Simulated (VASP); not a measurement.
# Where the states of TlNi₂S₂ lie

TlNi₂S₂ (space group Fmmm, No. 69), a = 5.069 Å, b = 5.084 Å and c = 12.383 Å. An LDA+U calculation with U = 5 eV on Ni d in VASP (6 × 6 × 6 k-points). Zero is the Fermi level.

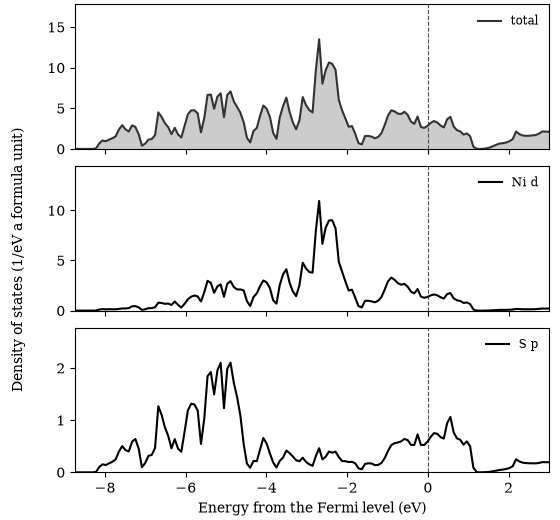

The density of states at the Fermi level is 2.9 per eV and formula unit. Free of electron–phonon enhancement, the electronic heat capacity that goes with it has γ = 6.8 mJ/(mol K²). The filled states reach without a break from zero down to about −8.1 eV and hold 31 electrons a formula unit; taken together they are mostly Ni d (about 55 %), then S p (15 %). The run's other 14 electrons a formula unit lie deeper. The run allowed for magnetic moments and ended with none. Shares are parts of the total, and like the curves by orbital they count only what lies inside spheres round the atoms. No spin–orbit coupling is included, which for Tl changes the states noticeably.

Measured cost: 4.4 min on 8 MPI ranks of AMD EPYC 7R43 (Zen 3), shared host (VASP, SCF and DOS, LDA+U, spin-polarised, TlNi2S2, 10 atoms, k-mesh 6×6×6, cutoff 400 eV).
